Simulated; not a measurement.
# CdBr₂: a spread of methods and bases, part 2 of 2

Gaussian basis; the settings change from run to run. The steps go on from the part before.

### 7 B97/def2-SVPD

Set apart from the defaults: charge -1, multiplicity 2.

Contents of in.yaml:

```yaml
crystal:
  periodic: [false, false, false]
  atoms:
    - {symbol: Br, position_ang: [0.304058, 2.323410, 0.411566]}
    - {symbol: Cd, position_ang: [-0.006131, -0.021041, -0.005731]}
    - {symbol: Br, position_ang: [-0.308827, -2.367169, -0.419135]}
basis:
  gaussian: {orbitals: def2-SVPD}
total_charge: -1
magnetization: {spin_polarized: true, initial_magnetization: 1}
hamiltonian: {xc: {name: B97}}
output: {forces: true}
```

Run with:

```sh
dft run in.yaml --threads 4 --pin off --events-out ev --progress --plain --max-ram 10444MiB
```

Standard output:

```text
Functional definition: B97
  name "B97"
  cite "Becke, J. Chem. Phys. 107, 8554 (1997) doi:10.1063/1.475007"
  parameter cx = 0.1943
  parameter cx0 = 0.8094
  parameter cx1 = 0.5073
  parameter cx2 = 0.7481
  parameter css0 = 0.1737
  parameter css1 = 2.3487
  parameter css2 = -2.4868
  parameter cos0 = 0.9454
  parameter cos1 = 0.7471
  parameter cos2 = -4.5961
  exchange = spin_sum(e_x_unif_s*poly(b97_u_x, cx0, cx1, cx2)) + cx*exact_x
  correlation = spin_sum(e_c_pw_same_spin*poly(b97_u_same, css0, css1, css2))
      + integral(e_c_pw_opposite_spin*poly(b97_u_opposite, cos0, cos1, cos2))
1120 factors; integrals over basis functions are off by at most 4.2e-4 eV
mean field evaluation 1: about -144636.0805 eV, gradient 1.5e1 eV
mean field evaluation 2: about -144635.6859 eV, gradient 1.8e1 eV
mean field evaluation 4: about -144637.0310 eV, gradient 4.6e-1 eV
mean field evaluation 8: about -144637.1264 eV, gradient 5.2e-2 eV
mean field evaluation 16: about -144637.1264 eV, gradient 8.1e-5 eV
mean field -144637.12643563 eV, -5315.3163579438 hartree, gradient 8.0e-5 eV, S^2 0.751091; 0 other end points of the search recorded, 0 dependent functions left out
the calculation of the forces begins
reference -144637.12646276 eV, -5315.3163589409 hartree; 46, 45 occupied and 70, 71 virtual orbitals, 1120 factors
Total energy: -144637.12646276 eV, -5315.3163589409 hartree
Atom 0 at     0.304058     2.323410     0.411566 Å, force     0.383684     2.870749     0.513073 eV/Å
Atom 1 at    -0.006131    -0.021041    -0.005731 Å, force    -0.016682     0.003715    -0.008669 eV/Å
Atom 2 at    -0.308827    -2.367169    -0.419135 Å, force    -0.367002    -2.874464    -0.504404 eV/Å
Dipole moment:     0.000898    -0.000200     0.000467 e Å
```

Run time: 6.5 s. Hardware: 4 threads of Arm Neoverse V2, shared host; peak memory 0.55 GiB.

Largest force 2.941 eV/Å, ⟨S²⟩ 0.751.

### 8 wB97X-V/def2-SVP

This run has a point charge of -1.00 e beside it.

Contents of in.yaml:

```yaml
crystal:
  periodic: [false, false, false]
  atoms:
    - {symbol: Br, position_ang: [0.304058, 2.323410, 0.411566]}
    - {symbol: Cd, position_ang: [-0.006131, -0.021041, -0.005731]}
    - {symbol: Br, position_ang: [-0.308827, -2.367169, -0.419135]}
basis:
  gaussian: {orbitals: def2-SVP, point_charges: [{charge: -1.00, position_ang: [4.714, -0.343, 0.969]}]}
hamiltonian: {xc: {name: wB97X-V}}
output: {forces: true}
```

Same command.

Standard output:

```text
Functional definition: wB97X-V
  name "wB97X-V"
  cite "Mardirossian & Head-Gordon, Phys. Chem. Chem. Phys. 16, 9904 (2014) doi:10.1039/C3CP54374A"
  cite "Becke, J. Chem. Phys. 107, 8554 (1997) doi:10.1063/1.475007"
  cite "Vydrov & Van Voorhis, J. Chem. Phys. 133, 244103 (2010) doi:10.1063/1.3521275"
  parameter omega = 0.3/bohr
  parameter cx = 0.167
  parameter cx1 = 0.603
  parameter cx2 = 1.194
  parameter css0 = 0.556
  parameter css1 = -0.257
  parameter cos0 = 1.219
  parameter cos1 = -1.850
  parameter b = 6.0
  parameter c = 0.01
  exchange = spin_sum(e_x_unif_sr(omega)*poly(b97_u_x, 1 - cx, cx1, cx2)) + cx*exact_x_sr(omega) + exact_x_lr(omega)
  correlation = spin_sum(e_c_pw_same_spin*poly(b97_u_same, css0, css1))
      + integral(e_c_pw_opposite_spin*poly(b97_u_opposite, cos0, cos1)) + vv10(b, c)
934 factors; integrals over basis functions are off by at most 4.1e-4 eV
175 factors; integrals over basis functions are off by at most 1.2e-5 eV
mean field evaluation 1: about -144627.8827 eV, gradient 2.1e1 eV
mean field evaluation 2: about -144628.6638 eV, gradient 1.7e1 eV
mean field evaluation 4: about -144629.3267 eV, gradient 4.6e-1 eV
mean field evaluation 8: about -144629.3706 eV, gradient 4.1e-2 eV
mean field evaluation 16: about -144629.3706 eV, gradient 7.1e-5 eV
mean field -144629.37056446 eV, -5315.0313349354 hartree, gradient 2.6e-5 eV, S^2 0.000000; 0 other end points of the search recorded, 0 dependent functions left out
the calculation of the forces begins
reference -144629.37056277 eV, -5315.0313348733 hartree; 45, 45 occupied and 50, 50 virtual orbitals, 934 factors
Total energy: -144629.37056277 eV, -5315.0313348733 hartree
Atom 0 at     0.304058     2.323410     0.411566 Å, force    -0.196274     0.057162    -0.034658 eV/Å
Atom 1 at    -0.006131    -0.021041    -0.005731 Å, force     0.526113     0.004449     0.116011 eV/Å
Atom 2 at    -0.308827    -2.367169    -0.419135 Å, force    -0.178747    -0.055933    -0.047676 eV/Å
Dipole moment:     0.189348    -0.000682     0.040002 e Å
```

Run time: 4.1 s. Hardware: 4 threads of Arm Neoverse V2, shared host; peak memory 0.3 GiB.

Largest force 0.539 eV/Å, dipole 0.93 D.

### 9 B97/def2-SVPD

Set apart from the defaults: coordinates scaled by 1.05, high accuracy.

Contents of in.yaml:

```yaml
crystal:
  periodic: [false, false, false]
  atoms:
    - {symbol: Br, position_ang: [0.319261, 2.439581, 0.432144]}
    - {symbol: Cd, position_ang: [-0.006437, -0.022093, -0.006018]}
    - {symbol: Br, position_ang: [-0.324268, -2.485527, -0.440091]}
basis:
  gaussian: {orbitals: def2-SVPD}
hamiltonian: {xc: {name: B97}}
accuracy: high
```

Same command.

Standard output:

```text
Functional definition: B97
  name "B97"
  cite "Becke, J. Chem. Phys. 107, 8554 (1997) doi:10.1063/1.475007"
  parameter cx = 0.1943
  parameter cx0 = 0.8094
  parameter cx1 = 0.5073
  parameter cx2 = 0.7481
  parameter css0 = 0.1737
  parameter css1 = 2.3487
  parameter css2 = -2.4868
  parameter cos0 = 0.9454
  parameter cos1 = 0.7471
  parameter cos2 = -4.5961
  exchange = spin_sum(e_x_unif_s*poly(b97_u_x, cx0, cx1, cx2)) + cx*exact_x
  correlation = spin_sum(e_c_pw_same_spin*poly(b97_u_same, css0, css1, css2))
      + integral(e_c_pw_opposite_spin*poly(b97_u_opposite, cos0, cos1, cos2))
1970 factors; integrals over basis functions are off by at most 4.9e-9 eV
mean field evaluation 1: about -144634.2832 eV, gradient 2.5e1 eV
mean field evaluation 2: about -144631.0569 eV, gradient 4.3e1 eV
mean field evaluation 4: about -144636.3486 eV, gradient 6.1e-1 eV
mean field evaluation 8: about -144636.4326 eV, gradient 3.4e-2 eV
mean field evaluation 16: about -144636.4326 eV, gradient 2.4e-7 eV
mean field -144636.43259043 eV, -5315.2908596031 hartree, gradient 3.7e-9 eV, S^2 0.000000; 0 other end points of the search recorded, 0 dependent functions left out
reference -144636.43259245 eV, -5315.2908596775 hartree; 45, 45 occupied and 71, 71 virtual orbitals, 1970 factors
Total energy: -144636.43259245 eV, -5315.2908596775 hartree
```

Wall time 10 s (4 threads of Arm Neoverse V2, shared host); peak memory 0.74 GiB.

### 10 CAM-B3LYP/def2-TZVP

This run has D4 dispersion.

Contents of in.yaml:

```yaml
crystal:
  periodic: [false, false, false]
  atoms:
    - {symbol: Br, position_ang: [0.304058, 2.323410, 0.411566]}
    - {symbol: Cd, position_ang: [-0.006131, -0.021041, -0.005731]}
    - {symbol: Br, position_ang: [-0.308827, -2.367169, -0.419135]}
basis:
  gaussian: {orbitals: def2-TZVP}
hamiltonian: {xc: {name: CAM-B3LYP}, dispersion: d4}
```

Launched as before.

Standard output:

```text
Functional definition: CAM-B3LYP
  name "CAM-B3LYP"
  cite "Yanai, Tew & Handy, Chem. Phys. Lett. 393, 51 (2004) doi:10.1016/j.cplett.2004.06.011"
  cite "Iikura, Tsuneda, Yanai & Hirao, J. Chem. Phys. 115, 3540 (2001) doi:10.1063/1.1383587"
  cite "Becke, Phys. Rev. A 38, 3098 (1988) doi:10.1103/PhysRevA.38.3098"
  cite "Lee, Yang & Parr, Phys. Rev. B 37, 785 (1988) doi:10.1103/PhysRevB.37.785"
  cite "Vosko, Wilk & Nusair, Can. J. Phys. 58, 1200 (1980) doi:10.1139/p80-159"
  parameter alpha = 0.19
  parameter beta = 0.46
  parameter omega = 0.33/bohr
  parameter ac = 0.81
  # Exact exchange under (alpha + beta erf(omega r))/r, Becke's under what is left of 1/r.
  exchange = (1 - alpha - beta)*b88_x + beta*b88_x_sr(omega) + alpha*exact_x + beta*exact_x_lr(omega)
  correlation = (1 - ac)*vwn5_c + ac*lyp_c
1022 factors; integrals over basis functions are off by at most 1.0e-3 eV
198 factors; integrals over basis functions are off by at most 7.0e-5 eV
mean field evaluation 1: about -144665.2751 eV, gradient 2.3e1 eV
mean field evaluation 2: about -144665.3017 eV, gradient 2.8e1 eV
mean field evaluation 4: about -144666.7627 eV, gradient 3.2e-1 eV
mean field evaluation 8: about -144666.8543 eV, gradient 7.3e-2 eV
mean field evaluation 16: about -144666.8543 eV, gradient 4.5e-5 eV
mean field -144666.85427300 eV, -5316.4088358169 hartree, gradient 4.5e-5 eV, S^2 0.000000; 0 other end points of the search recorded, 0 dependent functions left out
reference -144666.85438091 eV, -5316.4088397825 hartree; 45, 45 occupied and 91, 91 virtual orbitals, 1022 factors
Total energy: -144666.93339425 eV, -5316.4117434691 hartree
```

Wall time 1.8 s (4 threads of Arm Neoverse V2, shared host); peak memory 0.35 GiB.

### 11 All runs side by side

```csv
level,charge,multiplicity,geometry,functions,energy (eV),time
wPBEh/ANO-RCC-VTZP,0,1,relaxed,154,-294031.011,11 s
CAM-B3LYP/def2-SVPD,0,1,relaxed,116,-144648.969,1.1 s
CAM-B3LYP/x2c-TZVPPall,0,1,relaxed,175,-294082.080,4 s
wB97X/def2-TZVPP,0,1,relaxed,152,-144662.475,7 s
CCSD/x2c-TZVPPall,0,1,relaxed,175,-293915.081,3.9 s
B97/def2-SVPD,-1,2,relaxed,116,-144637.126,6.5 s
wB97X-V/def2-SVP,0,1,"relaxed, point charge",95,-144629.371,4.1 s
B97/def2-SVPD,0,1,scaled,116,-144636.433,10 s
CAM-B3LYP/def2-TZVP,0,1,relaxed,136,-144666.933,1.8 s
```

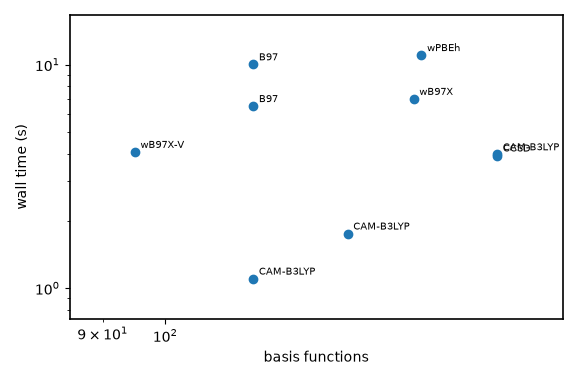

Wall time against the number of basis functions (shared host).

### 12 What came out

What follows sums up all 2 parts.

| quantity | value |
| --- | --- |
| runs | 9 |
| quickest | CAM-B3LYP/def2-SVPD, 1.1 s |
| slowest | wPBEh/ANO-RCC-VTZP, 11 s |
| spread of total energies, same state and geometry | 149433.1 eV |
| dipole, same state and geometry | 0.01 to 0.01 D |

wPBEh/ANO-RCC-VTZP took 10 times as long as CAM-B3LYP/def2-SVPD. The jobs differ in tasks and options as well as level. The totals spread over 149433 eV; they can't be compared across methods or bases. Some of these runs are scalar-relativistic and others not, which shifts the totals of all-electron atoms past neon by eV; core potentials, where a basis has them, take the core out of the total altogether. At the PBE0-D4/def2-TZVP geometry and in the same state, runs without warnings or point charges leave forces up to 0.10 eV/Å (CAM-B3LYP/def2-SVPD).
